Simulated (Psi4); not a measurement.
# SF6 (sulfur hexafluoride): TPSSh/6-31G(d) (spherical functions)

Aim: the vertical ionisation energy of SF6 (sulfur hexafluoride) at TPSSh/6-31G* (spherical functions), from 2 runs. 

The calculation is run with Psi4 1.11.

2 further runs of the same task are left out: 2 set aside as unsound or not needed. Runs told in other sessions of the task aren't counted.

**Experimental background.**

The fluorine K-edge absorption of SF₆ gas was measured by photoion yield, with the photon energy calibrated against the Kγ line of helium-like oxygen. The first resonance, a₁g, lies at 688.448 ± 0.06 eV [1]. Earlier measurements tabulated with it fall within about 0.6 eV on either side [1]. Further peaks follow at 692.082, 694.217 and 696.296 eV, each ± 0.06 eV [1], and a t₂g resonance at 699.446 eV [3]. The middle three are blends, so each maximum is better compared with a simulated band than with a single transition. The accompanying TDDFT spectrum was shifted to match the first resonance [3], and therefore does not test its absolute energy.

For F 1s ionisation, an earlier XPS value of 694.6 eV is quoted beside an edge energy about 2.4 eV higher from the calibrated work [1]. The XPS value is the closer to the usual figure of about 695 eV. If it holds, the 696.296 eV peak lies above the threshold.

Hard X-ray photoelectron spectra of the gas show states with two 1s holes and one electron promoted to an empty valence orbital. Relative to the neutral ground state, the fluorine peaks lie near 1478.5 and 1485.0 eV, and the sulphur peak near 5168.5 eV with a shoulder near 5171.0 eV, all ± 0.7 eV [4]. Relativity raises the sulphur energies appreciably, so a calculation must include it.

Potassium-ion energy loss in K + SF₆ collisions gives vertical electron affinities of −2.77 ± 0.14 and −6.33 ± 0.10 eV from fitted peaks [2]. The second is related to a dissociative attachment resonance near 5.4 eV that yields F⁻, a mismatch of 0.9 eV being considered acceptable [2].

A weak feature at lower energy loss gives 0.95 ± 0.11 eV, attributed to intact SF₆⁻ and found to agree with earlier adiabatic affinities [2]. Its reading as a vertical affinity is doubtful, because the S–F bonds lengthen markedly on attachment. An earlier adiabatic value of 0.32 ± 0.15 eV at 0 K, also quoted there [2], is far below the usual value of about 1.0 eV.

Sources

[1] "A new benchmark of soft X-ray transition energies of Ne, CO2, and SF6: paving a pathway towards ppm accuracy" (2022, doi:10.1140/epjd/s10053-022-00355-0)
[2] "SF6 Negative Ion Formation in Charge Transfer Experiments" (2024, doi:10.3390/molecules29174118)
[3] "A new benchmark of soft X-ray transition energies of Ne, CO$_2$, and SF$_6$: paving a pathway towards ppm accuracy" (2022, arXiv:2203.03725)
[4] "Cationic double K-hole pre-edge states of CS2 and SF6" (2017, doi:10.1038/s41598-017-13607-6)

The runs below aren't set against these values.

## (1) The system as given

SF6: 7 atoms, total charge 0, spin state singlet. As SMILES, `FS(F)(F)(F)(F)F`. The shape is that of a PBE0-D4/def2-TZVP optimisation.

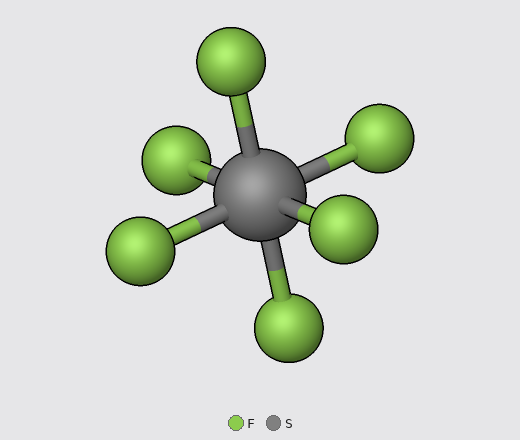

Viewed from a chosen angle; fluorine green, sulfur grey.

## (2) Energy and gradient at TPSSh/6-31G(d) (spherical functions)

The input, job.py:

```python
import psi4

psi4.set_memory(2200000000)
psi4.set_num_threads(1)
psi4.set_output_file('run.log', False)

m = psi4.geometry("""
0 1
F     -0.566040    -1.308390     0.646140
S      0.000000     0.000000     0.000000
F      1.164640     0.012530     1.045590
F     -1.164600    -0.012550    -1.045640
F      0.565990     1.308430    -0.646120
F     -0.879260     0.858880     0.969040
F      0.879260    -0.858900    -0.969010
symmetry c1
""")

options = {'basis': '6-31G*', 'puream': True, 'e_convergence': 1e-09, 'd_convergence': 1e-08, 'scf_type': 'pk', 'dft_radial_points': 99, 'dft_spherical_points': 590}
psi4.set_options(options)

E = psi4.gradient("tpssh")
print('gradient / Eh bohr^-1')
print(E.np.round(6))
for k, v in sorted(psi4.core.scalar_variables().items()):
    print(f'{k:45s} {v:18.10f}')
```

Run with:

```
$ python job.py
```

run.log:

```text
[...]
  Running in c1 symmetry.
[...]
  Nuclear repulsion =  565.564093798421709
[...]
  Multiplicity = 1
[...]
  Nalpha       = 35
  Nbeta        = 35
[...]
    Number of basis functions: 102
[...]
   @RKS iter   1:  -996.87945960203638    6.61550e-01   7.93907e-03 ADIIS/DIIS
[...]
   @RKS iter   9:  -997.09225566565169   -8.64020e-12   3.63083e-09 DIIS
[...]
    Orbital Energies [Eh]
    ---------------------
    Doubly Occupied:
       1A    -89.173367     2A    -24.673035     3A    -24.673021
       4A    -24.673007     5A    -24.672998     6A    -24.672960
       7A    -24.672947     8A     -8.250529     9A     -6.203606
      10A     -6.203606    11A     -6.203605    12A     -1.378941
      13A     -1.255897    14A     -1.255891    15A     -1.255883
      16A     -1.204319    17A     -1.204312    18A     -0.785421
      19A     -0.640196    20A     -0.640194    21A     -0.640185
      22A     -0.528286    23A     -0.528284    24A     -0.528282
      25A     -0.499637    26A     -0.499631    27A     -0.440028
      28A     -0.440022    29A     -0.440021    30A     -0.435274
      31A     -0.435268    32A     -0.435264    33A     -0.394356
      34A     -0.394356    35A     -0.394353
[...]
  @RKS Final Energy:  -997.09225566565169
   => Energetics <=
    Nuclear Repulsion Energy =            565.5640937984217089
    One-Electron Energy =               -2509.1522485490063445
    Two-Electron Energy =                1026.6874700197256516
    DFT Exchange-Correlation Energy =     -80.1915709347928214
    Empirical Dispersion Energy =           0.0000000000000000
    VV10 Nonlocal Energy =                  0.0000000000000000
    Total Energy =                       -997.0922556656518054
[...]
 Multipole Moments:
 ------------------------------------------------------------------------------------
     Multipole            Electronic (a.u.)      Nuclear  (a.u.)        Total (a.u.)
 ------------------------------------------------------------------------------------
 L = 1.  Multiply by 2.5417464519 to convert [e a0] to [Debye]
 Dipole X            :          0.0000093            0.0000021            0.0000114
 Dipole Y            :         -0.0000094            0.0000000           -0.0000094
 Dipole Z            :          0.0000007            0.0000000            0.0000007
 Magnitude           :                                                    0.0000148
[...]
  -Total Gradient:
     Atom            X                  Y                   Z
    ------   -----------------  -----------------  -----------------
       1        0.010523100590     0.024238712292    -0.011931355557
       2        0.000003327940    -0.000004511093     0.000000343704
       3       -0.021578070332    -0.000284311519    -0.019365131509
       4        0.021582094346     0.000280203778     0.019356864294
       5       -0.010527479805    -0.024229080617     0.011931501449
       6        0.016254358737    -0.015886497920    -0.017896856347
       7       -0.016257391520     0.015885543655     0.017904647284
[...]
```

Standard output:

```text
gradient / Eh bohr^-1
[[ 1.0523e-02  2.4239e-02 -1.1931e-02]
 [ 3.0000e-06 -5.0000e-06  0.0000e+00]
 [-2.1578e-02 -2.8400e-04 -1.9365e-02]
 [ 2.1582e-02  2.8000e-04  1.9357e-02]
 [-1.0527e-02 -2.4229e-02  1.1932e-02]
 [ 1.6254e-02 -1.5886e-02 -1.7897e-02]
 [-1.6257e-02  1.5886e-02  1.7905e-02]]
CURRENT ENERGY                                   -997.0922556657
CURRENT REFERENCE ENERGY                         -997.0922556657
DD SOLVATION ENERGY                                 0.0000000000
DFT FUNCTIONAL TOTAL ENERGY                      -997.0922556657
DFT TOTAL ENERGY                                 -997.0922556657
DFT VV10 ENERGY                                     0.0000000000
DFT XC ENERGY                                     -80.1915709348
GRID ELECTRONS ALPHA                               34.9999994094
GRID ELECTRONS BETA                                34.9999994094
GRID ELECTRONS TOTAL                               69.9999988189
NUCLEAR REPULSION ENERGY                          565.5640937984
ONE-ELECTRON ENERGY                             -2509.1522485490
PCM POLARIZATION ENERGY                             0.0000000000
PE ENERGY                                           0.0000000000
SCF ITERATION ENERGY                             -997.0922556657
SCF ITERATIONS                                      9.0000000000
SCF TOTAL ENERGY                                 -997.0922556657
TWO-ELECTRON ENERGY                              1026.6874700197
XC GRID RADIAL POINTS                              99.0000000000
XC GRID SPHERICAL POINTS                          590.0000000000
XC GRID TOTAL POINTS                           388861.0000000000
```

Run time: 46 s. Hardware: 1 thread of Intel Xeon Platinum 8488C (Sapphire Rapids), shared host; peak memory 1 GiB.

## (3) The doublet cation, same level

The input, job.in:

```
memory 2200 mb

molecule {
  1 2
  F
  S 1 1.565178
  F 2 1.565184 1 90.00069
  F 2 1.565188 1 89.99998 3 179.99764
  F 2 1.565185 3 90.00017 1 179.99772
  F 2 1.565187 1 89.99809 4 90.0014
  F 2 1.56518 1 90.00085 6 179.99927
  symmetry c1
  no_reorient
  no_com
}

set {
  basis 6-31G*
  reference uks
  puream true
  e_convergence 1e-09
  d_convergence 1e-08
  scf_type pk
  dft_radial_points 99
  dft_spherical_points 590
  maxiter 100
}

e, wfn = gradient("tpssh", return_wfn=True)
oeprop(wfn, "MAYER_INDICES", "WIBERG_LOWDIN_INDICES", "DIPOLE", title="TPSSH")
print_variables()
```

Run with:

```
$ psi4 -n 1 job.in job.out
```

job.out (excerpt; [...] marks lines left out):

```text
[...]
  Running in c1 symmetry.
[...]
  Nuclear repulsion =  565.564144245672878
[...]
  Multiplicity = 2
[...]
  Nalpha       = 35
  Nbeta        = 34
[...]
    Number of basis functions: 102
[...]
   @UKS iter   1:  -996.39703482550624    1.14398e+00   6.86413e-03 DIIS/ADIIS
[...]
   @UKS iter  23:  -996.57677447007586   -2.02363e-11   8.15833e-09 DIIS
[...]
   @S^2 Observed:                7.519080743E-01
[...]
  @UKS Final Energy:  -996.57677447007586
   => Energetics <=
    Nuclear Repulsion Energy =            565.5641442456728782
    One-Electron Energy =               -2489.0297612967865462
    Two-Electron Energy =                1006.5788063847683134
    DFT Exchange-Correlation Energy =     -79.6899638037304783
    Empirical Dispersion Energy =           0.0000000000000000
    VV10 Nonlocal Energy =                  0.0000000000000000
    Total Energy =                       -996.5767744700758612
  UHF NO Occupations:
  HONO-2 :   33  A 1.9997645
  HONO-1 :   34  A 1.9997643
[...]
  -Total Gradient:
     Atom            X                  Y                   Z
    ------   -----------------  -----------------  -----------------
       1       -0.000002886110    -0.000038075970     0.026254324533
       2        0.000002383035    -0.000001084812    -0.000002941181
       3        0.000038633280     0.026224415629    -0.000016699043
       4       -0.000031293062    -0.026222542170     0.000017754882
       5       -0.000002240641     0.000038808207    -0.026247910946
       6        0.026182723222    -0.000007484859    -0.000006932985
       7       -0.026187365533     0.000006012790     0.000002431880
[...]
 Multipole Moments:
 ------------------------------------------------------------------------------------
     Multipole            Electronic (a.u.)      Nuclear  (a.u.)        Total (a.u.)
 ------------------------------------------------------------------------------------
 L = 1.  Multiply by 2.5417464519 to convert [e a0] to [Debye]
 Dipole X            :         -0.0000028            0.0000010           -0.0000018
 Dipole Y            :          0.0000040           -0.0000016            0.0000024
 Dipole Z            :         -0.0000037            0.0000008           -0.0000029
 Magnitude           :                                                    0.0000042
[...]
```

Run time: 2.4 min. Hardware: 1 thread of Intel Xeon Platinum 8488C (Sapphire Rapids), shared host; peak memory 1 GiB.

## (4) Results

At TPSSh/6-31G* (spherical functions):

```
                                          quantity          value
                         singlet SF6: total energy  -997.09226 Eh
                        singlet SF6: dipole moment         0.00 D
                          singlet SF6: HOMO energy      -10.73 eV
                          singlet SF6: LUMO energy       -1.47 eV
                        singlet SF6: HOMO–LUMO gap        9.26 eV
             singlet SF6: largest force on an atom     1.491 eV/Å
                      doublet cation: total energy  -996.57677 Eh
doublet cation: HOMO energy (highest over α and β)      -18.28 eV
 doublet cation: LUMO energy (lowest over α and β)      -17.33 eV
                              doublet cation: ⟨S²⟩          0.752
          doublet cation: largest force on an atom     1.350 eV/Å
vertical ionisation energy (to the doublet cation)      14.027 eV
```

In words: Removing an electron at fixed nuclei costs 14.03 eV (323 kcal/mol). The largest force (singlet SF6) is 1.49 eV/Å: the shape isn't a stationary point for this species at this level. −ε(HOMO) before ionisation, 10.73 eV, is 3.30 eV below this ionisation energy.
